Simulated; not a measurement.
# CaWO4 (C2/c): the host for defect calculations, part 2 of 3

Aim: the runs on the perfect crystal CaWO4 (C2/c) that a defect calculation needs first.

Plane-wave PAW DFT, LDA; relaxation of the host's cell and atoms (the session's first sound run).

So far: The structure; Host cell relaxation; Primitive cell on a dense mesh.

### 4. Self-consistent run

This step: plane-wave PAW DFT, LDA; single point of the defect-free supercell, a test of its k-points.

System of this step: CaWO4 (C2/c). The cell holds 48 atoms: 8 Ca, 8 W and 32 O. Its edges and angles: a = 7.186 Å, b = 11.001 Å, c = 10.180 Å, α = 90.0°, β = 133.6°, γ = 90.0°.

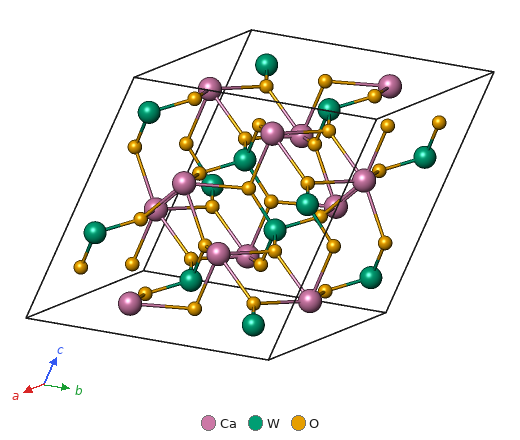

The cell of this step (calcium pink, tungsten teal, oxygen orange). Some periodic images of atoms are drawn too.

pristine.sampling/input.yaml

```yaml
crystal:
  lattice:
    - [7.1863620706, 0.0, -0.0105704712]
    - [0.0, 11.0014990597, 0.0]
    - [-7.0059240508, 0.0, 7.3858554314]
  atoms:
    - { symbol: Ca, position: [0.0, 0.3736636294, 0.125] }
    - { symbol: Ca, position: [0.5, 0.8736636294, 0.125] }
    - { symbol: Ca, position: [0.0, 0.6263363706, 0.375] }
    - { symbol: Ca, position: [0.5, 0.1263363706, 0.375] }
    - { symbol: W, position: [0.0, 0.8820380663, 0.125] }
    - { symbol: W, position: [0.5, 0.3820380663, 0.125] }
    - { symbol: W, position: [0.0, 0.1179619337, 0.375] }
    - { symbol: W, position: [0.5, 0.6179619337, 0.375] }
    - { symbol: O, position: [0.1567386626, 0.2112932326, 0.3334112174] }
    - { symbol: O, position: [0.6567386626, 0.7112932326, 0.3334112174] }
    - { symbol: O, position: [0.3432613374, 0.7112932326, 0.4165887826] }
    - { symbol: O, position: [0.8432613374, 0.2112932326, 0.4165887826] }
    - { symbol: O, position: [0.3432613374, 0.2887067674, 0.1665887826] }
    - { symbol: O, position: [0.8432613374, 0.7887067674, 0.1665887826] }
    - { symbol: O, position: [0.1567386626, 0.7887067674, 0.0834112174] }
    - { symbol: O, position: [0.6567386626, 0.2887067674, 0.0834112174] }
    - { symbol: O, position: [0.2403118768, 0.9657759328, 0.3307004661] }
    - { symbol: O, position: [0.7403118768, 0.4657759328, 0.3307004661] }
    - { symbol: O, position: [0.2596881232, 0.4657759328, 0.4192995339] }
    - { symbol: O, position: [0.7596881232, 0.9657759328, 0.4192995339] }
    - { symbol: O, position: [0.2596881232, 0.5342240672, 0.1692995339] }
    - { symbol: O, position: [0.7596881232, 0.0342240672, 0.1692995339] }
    - { symbol: O, position: [0.2403118768, 0.0342240672, 0.0807004661] }
    - { symbol: O, position: [0.7403118768, 0.5342240672, 0.0807004661] }
    - { symbol: Ca, position: [0.0, 0.3736636294, 0.625] }
    - { symbol: Ca, position: [0.5, 0.8736636294, 0.625] }
    - { symbol: Ca, position: [0.0, 0.6263363706, 0.875] }
    - { symbol: Ca, position: [0.5, 0.1263363706, 0.875] }
    - { symbol: W, position: [0.0, 0.8820380663, 0.625] }
    - { symbol: W, position: [0.5, 0.3820380663, 0.625] }
    - { symbol: W, position: [0.0, 0.1179619337, 0.875] }
    - { symbol: W, position: [0.5, 0.6179619337, 0.875] }
    - { symbol: O, position: [0.1567386626, 0.2112932326, 0.8334112174] }
    - { symbol: O, position: [0.6567386626, 0.7112932326, 0.8334112174] }
    - { symbol: O, position: [0.3432613374, 0.7112932326, 0.9165887826] }
    - { symbol: O, position: [0.8432613374, 0.2112932326, 0.9165887826] }
    - { symbol: O, position: [0.3432613374, 0.2887067674, 0.6665887826] }
    - { symbol: O, position: [0.8432613374, 0.7887067674, 0.6665887826] }
    - { symbol: O, position: [0.1567386626, 0.7887067674, 0.5834112174] }
    - { symbol: O, position: [0.6567386626, 0.2887067674, 0.5834112174] }
    - { symbol: O, position: [0.2403118768, 0.9657759328, 0.8307004661] }
    - { symbol: O, position: [0.7403118768, 0.4657759328, 0.8307004661] }
    - { symbol: O, position: [0.2596881232, 0.4657759328, 0.9192995339] }
    - { symbol: O, position: [0.7596881232, 0.9657759328, 0.9192995339] }
    - { symbol: O, position: [0.2596881232, 0.5342240672, 0.6692995339] }
    - { symbol: O, position: [0.7596881232, 0.0342240672, 0.6692995339] }
    - { symbol: O, position: [0.2403118768, 0.0342240672, 0.5807004661] }
    - { symbol: O, position: [0.7403118768, 0.5342240672, 0.5807004661] }
basis:
  ecutwfc: 420
  xc_grid: 2
hamiltonian:
  xc: lda
kpoints:
  mp_grid: { grid: [1, 1, 1] }
scf:
  occupations: { method: fermi_dirac, width: 0.01 }
  max_iter: 80
```

Started as:

```
$ dft run input.yaml --threads 4 --pin off --max-ram 7536MiB --backend cpu --events-out ev --progress --plain --runs-dir out
```

Numbers of over 12 decimals in the logs are rounded to 6 here.

The program printed:

```text
[...]
Crystal: 48 atoms, lattice volume = 583.117 Å³
Basis set: ecut = 420 eV, 11395 PW (Γ), exchange–correlation on 100×150×144 points (8 copies of the dense FFT grid, shifted against one another)
Bands: 240, of which v1, the nominal top of the filled ones, is band 192 counted from 1 (191 counted from 0)
Symmetry: 16 space group operations
[...]
k-points: 1
[...]
SCF iter   1: F=—  HF=-113036.725540 eV  |F-HF|=—  |Δ(HF+E_count)|=         —  Δρ=1.74e-2  dr2=1.59e0  ethr=1.77e-3  ⟨swp⟩=6.0  Hψ=1017  notcnv=0  defer=9
[...]
SCF iter   8: F=-113036.340619 eV  HF=-113036.340619 eV  |F-HF|=2.66e-8  |Δ(HF+E_count)|=   1.98e-7  Δρ=4.10e-6  dr2=1.01e-7  ethr=1.52e-10  ⟨swp⟩=3.0  Hψ=484  notcnv=0
SCF 1 converged in 8 iterations: F = -113036.340619 eV  dr2 = 1.01e-7
[...]
SCF converged after 8 iterations
Free energy (F): -113036.340619 eV
[...]
Internal energy: -113036.340619 eV  (E = F + TS)
E sigma→0 (E₀):  -113036.340619 eV
Fermi energy:    9.945915 eV
[...]
```

Elapsed: 3.1 s, on 4 threads of Arm Neoverse V1, shared host; peak memory 0.69 GiB.

Numbers from this step:

- energy over dense mesh: 0.01830 eV/atom

### 5. Defect free supercell relaxed from its symmetric sites

This cell, the one that will hold the defects, is built from the relaxed host. Its coarser k-points can move the atoms a little, so it is relaxed from the symmetric sites, as the reference for the test of stability.

This step: plane-wave PAW DFT, LDA; relaxation of the defect-free supercell from its symmetric sites.

pristine.symmetric/input.yaml, as its differences from pristine.sampling/input.yaml of step 4:

```diff
@@ -64 +64,12 @@
   max_iter: 80
+output:
+  forces: true
+relax:
+  f_tol: 0.01
+  max_steps: 60
+  escape_saddle: false
+checkpoint:
+  write: "../pristine.symmetric.run"
+  compress: false
+  write_wavefunctions: false
+  write_every: 100000
```

The program printed:

```text
[...]
Crystal: 48 atoms, lattice volume = 583.117 Å³
Basis set: ecut = 420 eV, 11395 PW (Γ), exchange–correlation on 100×150×144 points (8 copies of the dense FFT grid, shifted against one another)
Bands: 240, of which v1, the nominal top of the filled ones, is band 192 counted from 1 (191 counted from 0)
Symmetry: 16 space group operations
[...]
k-points: 1
[...]
SCF iter   1: F=—  HF=-113036.725538 eV  |F-HF|=—  |Δ(HF+E_count)|=         —  Δρ=1.74e-2  dr2=1.59e0  ethr=1.77e-3  ⟨swp⟩=6.0  Hψ=1017  notcnv=0  defer=9
[...]
SCF iter   7: F=-113036.340618 eV  HF=-113036.340619 eV  |F-HF|=1.24e-6  |Δ(HF+E_count)|=   6.43e-6  Δρ=1.79e-5  dr2=2.30e-6  ethr=6.51e-10  ⟨swp⟩=5.0  Hψ=791  notcnv=0
SCF 1 converged in 7 iterations: F = -113036.340618 eV  dr2 = 2.30e-6
[...]
relax step   1: F+E_penalty+E_count = -113036.34061821 eV  Δ(F+E_penalty+E_count) = +0.000e0 eV  max|allowed force component| = 6.204e-2 eV/Å  Δτ_max = 0.0000 Å  (7 SCF iters, dr2 threshold 2.50e-6 eV, accepted)
[...]
relax step   2: F+E_penalty+E_count = -113036.35006120 eV  Δ(F+E_penalty+E_count) = -9.443e-3 eV  max|allowed force component| = 4.305e-2 eV/Å  Δτ_max = 0.0125 Å  (7 SCF iters, dr2 threshold 2.41e-7 eV, accepted)
relax step   3: F+E_penalty+E_count = -113036.35138715 eV  Δ(F+E_penalty+E_count) = -1.326e-3 eV  max|allowed force component| = 1.187e-2 eV/Å  Δτ_max = 0.0031 Å  (7 SCF iters, dr2 threshold 1.16e-7 eV, accepted)
SCF iter   1: F=—  HF=-113036.353549 eV  |F-HF|=—  |Δ(HF+E_count)|=         —  Δρ=1.72e-4  dr2=2.73e-4  ethr=1.02e-6  ⟨swp⟩=4.0  Hψ=438  notcnv=0  defer=39
[...]
SCF iter   5: F=-113036.351609 eV  HF=-113036.351609 eV  |F-HF|=1.52e-8  |Δ(HF+E_count)|=   6.27e-8  Δρ=3.28e-6  dr2=5.32e-8  ethr=2.60e-11  ⟨swp⟩=5.0  Hψ=754  notcnv=0
SCF 4 converged in 5 iterations: F = -113036.351609 eV  dr2 = 5.32e-8
relax step   4: F+E_penalty+E_count = -113036.35160926 eV  Δ(F+E_penalty+E_count) = -2.221e-4 eV  max|allowed force component| = 4.554e-3 eV/Å  Δτ_max = 0.0018 Å  (5 SCF iters, accepted)
SCF converged after 5 iterations
Free energy (F): -113036.351609 eV
[...]
Internal energy: -113036.351609 eV  (E = F + TS)
E sigma→0 (E₀):  -113036.351609 eV
Fermi energy:    9.950313 eV
[...]
--- Forces (eV/Å), atoms counted from 1 ---
  atom   1  Ca     0.00000000    -0.00245415    -0.00000000
  atom   2  Ca     0.00000000    -0.00245415     0.00000000
  atom   3  Ca    -0.00000000     0.00245415     0.00000000
  atom   4  Ca     0.00000000     0.00245415     0.00000000
  atom   5  W     -0.00000000     0.00076848    -0.00000000
  atom   6  W      0.00000000     0.00076848     0.00000000
  atom   7  W     -0.00000000    -0.00076848     0.00000000
  atom   8  W      0.00000000    -0.00076848     0.00000000
  atom   9  O      0.00455388     0.00277486    -0.00015719
  atom  10  O      0.00455388     0.00277486    -0.00015719
  atom  11  O     -0.00455388     0.00277486     0.00015719
  atom  12  O     -0.00455388     0.00277486     0.00015719
  atom  13  O     -0.00455388    -0.00277486     0.00015719
  atom  14  O     -0.00455388    -0.00277486     0.00015719
  atom  15  O      0.00455388    -0.00277486    -0.00015719
  atom  16  O      0.00455388    -0.00277486    -0.00015719
  atom  17  O      0.00030009     0.00043089    -0.00269203
  atom  18  O      0.00030009     0.00043089    -0.00269203
  atom  19  O     -0.00030009     0.00043089     0.00269203
  atom  20  O     -0.00030009     0.00043089     0.00269203
  atom  21  O     -0.00030009    -0.00043089     0.00269203
  atom  22  O     -0.00030009    -0.00043089     0.00269203
  atom  23  O      0.00030009    -0.00043089    -0.00269203
  atom  24  O      0.00030009    -0.00043089    -0.00269203
  atom  25  Ca     0.00000000    -0.00245415     0.00000000
  atom  26  Ca     0.00000000    -0.00245415     0.00000000
  atom  27  Ca     0.00000000     0.00245415    -0.00000000
  atom  28  Ca     0.00000000     0.00245415    -0.00000000
  atom  29  W      0.00000000     0.00076848    -0.00000000
  atom  30  W     -0.00000000     0.00076848     0.00000000
  atom  31  W     -0.00000000    -0.00076848     0.00000000
  atom  32  W     -0.00000000    -0.00076848     0.00000000
  atom  33  O      0.00455388     0.00277486    -0.00015719
  atom  34  O      0.00455388     0.00277486    -0.00015719
  atom  35  O     -0.00455388     0.00277486     0.00015719
  atom  36  O     -0.00455388     0.00277486     0.00015719
  atom  37  O     -0.00455388    -0.00277486     0.00015719
  atom  38  O     -0.00455388    -0.00277486     0.00015719
  atom  39  O      0.00455388    -0.00277486    -0.00015719
  atom  40  O      0.00455388    -0.00277486    -0.00015719
  atom  41  O      0.00030009     0.00043089    -0.00269203
  atom  42  O      0.00030009     0.00043089    -0.00269203
  atom  43  O     -0.00030009     0.00043089     0.00269203
  atom  44  O     -0.00030009     0.00043089     0.00269203
  atom  45  O     -0.00030009    -0.00043089     0.00269203
  atom  46  O     -0.00030009    -0.00043089     0.00269203
  atom  47  O      0.00030009    -0.00043089    -0.00269203
  atom  48  O      0.00030009    -0.00043089    -0.00269203
  max |Σ_I F_I| component: 1.57e-18 eV/Å
--- Relaxed structure (4 steps of the walk, 4 accepted, 0 SCFs on fresh bases) ---
  F+E_penalty+E_count = -113036.35160926 eV   max|allowed force component| = 4.554e-3 eV/Å
  atoms:
    - { symbol: Ca, position: [0.0, 0.374613, 0.125000] }
    - { symbol: Ca, position: [0.5, 0.874613, 0.125000] }
    - { symbol: Ca, position: [0.0, 0.625387, 0.375000] }
    - { symbol: Ca, position: [0.5, 0.125387, 0.375000] }
    - { symbol: W, position: [0.0, 0.881526, 0.125000] }
    - { symbol: W, position: [0.5, 0.381526, 0.125000] }
    - { symbol: W, position: [0.0, 0.118474, 0.375000] }
    - { symbol: W, position: [0.5, 0.618474, 0.375000] }
    - { symbol: O, position: [0.154557, 0.211731, 0.331751] }
    - { symbol: O, position: [0.654557, 0.711731, 0.331751] }
    - { symbol: O, position: [0.345443, 0.711731, 0.418249] }
    - { symbol: O, position: [0.845443, 0.211731, 0.418249] }
    - { symbol: O, position: [0.345443, 0.288269, 0.168249] }
    - { symbol: O, position: [0.845443, 0.788269, 0.168249] }
    - { symbol: O, position: [0.154557, 0.788269, 0.081751] }
    - { symbol: O, position: [0.654557, 0.288269, 0.081751] }
    - { symbol: O, position: [0.241262, 0.965317, 0.330189] }
    - { symbol: O, position: [0.741262, 0.465317, 0.330189] }
    - { symbol: O, position: [0.258738, 0.465317, 0.419811] }
    - { symbol: O, position: [0.758738, 0.965317, 0.419811] }
    - { symbol: O, position: [0.258738, 0.534683, 0.169811] }
    - { symbol: O, position: [0.758738, 0.034683, 0.169811] }
    - { symbol: O, position: [0.241262, 0.034683, 0.080189] }
    - { symbol: O, position: [0.741262, 0.534683, 0.080189] }
    - { symbol: Ca, position: [0.0, 0.374613, 0.625] }
    - { symbol: Ca, position: [0.5, 0.874613, 0.625] }
    - { symbol: Ca, position: [-1.1102230246251565e-16, 0.625387, 0.875000] }
    - { symbol: Ca, position: [0.500000, 0.125387, 0.875000] }
    - { symbol: W, position: [0.0, 0.881526, 0.625] }
    - { symbol: W, position: [0.5, 0.381526, 0.625] }
    - { symbol: W, position: [-1.1102230246251565e-16, 0.118474, 0.875000] }
    - { symbol: W, position: [0.500000, 0.618474, 0.875000] }
    - { symbol: O, position: [0.154557, 0.211731, 0.831751] }
    - { symbol: O, position: [0.654557, 0.711731, 0.831751] }
    - { symbol: O, position: [0.345443, 0.711731, 0.918249] }
    - { symbol: O, position: [0.845443, 0.211731, 0.918249] }
    - { symbol: O, position: [0.345443, 0.288269, 0.668249] }
    - { symbol: O, position: [0.845443, 0.788269, 0.668249] }
    - { symbol: O, position: [0.154557, 0.788269, 0.581751] }
    - { symbol: O, position: [0.654557, 0.288269, 0.581751] }
    - { symbol: O, position: [0.241262, 0.965317, 0.830189] }
    - { symbol: O, position: [0.741262, 0.465317, 0.830189] }
    - { symbol: O, position: [0.258738, 0.465317, 0.919811] }
    - { symbol: O, position: [0.758738, 0.965317, 0.919811] }
    - { symbol: O, position: [0.258738, 0.534683, 0.669811] }
    - { symbol: O, position: [0.758738, 0.034683, 0.669811] }
    - { symbol: O, position: [0.241262, 0.034683, 0.580189] }
    - { symbol: O, position: [0.741262, 0.534683, 0.580189] }
```

Elapsed: 12 s, on 4 threads; peak memory 0.73 GiB.

The steps of the relaxation:

```csv
step,energy less that of the first step (eV),largest force component (eV/Å)
1,0.0000,0.0620
2,-0.0094,0.0430
3,-0.0108,0.0119
4,-0.0110,0.0046
```

The run keeps the 16 symmetry operations that it works with, so distortions that break them were not tested.

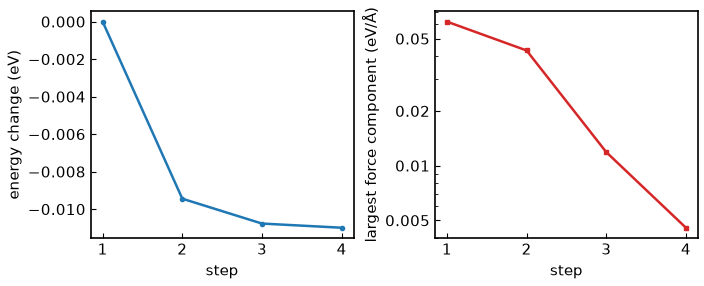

Energy and largest force along the relaxation.

The atoms that moved most (Å):

```csv
atom,dx,dy,dz,length
O33,-0.004,0.005,-0.012,0.014
O37,0.004,-0.005,0.012,0.014
O35,0.004,0.005,0.012,0.014
O34,-0.004,0.005,-0.012,0.014
O13,0.004,-0.005,0.012,0.014
O39,-0.004,-0.005,-0.012,0.014
O14,0.004,-0.005,0.012,0.014
O40,-0.004,-0.005,-0.012,0.014
```

The relaxation ends 0.2 meV an atom lower, with a largest force component of 0.0046 eV/Å.

(Part 2 of 3 ends here.)

[Logs are printed without paths, hosts, clocks, repeated set-up lines and the standing remarks that a program may print on its own settings, such as how far it seeks lower states.]

[Hosts, paths, dates, database ids (printed as entryN), source tags and the programs' standing remarks are cut or masked in the printed files.]

[Runs of the host that timed out are not shown.]

[For some hosts the program warned that the k-mesh of the response run may be too coarse for force constants and the static dielectric constant; such warnings are not always shown.]
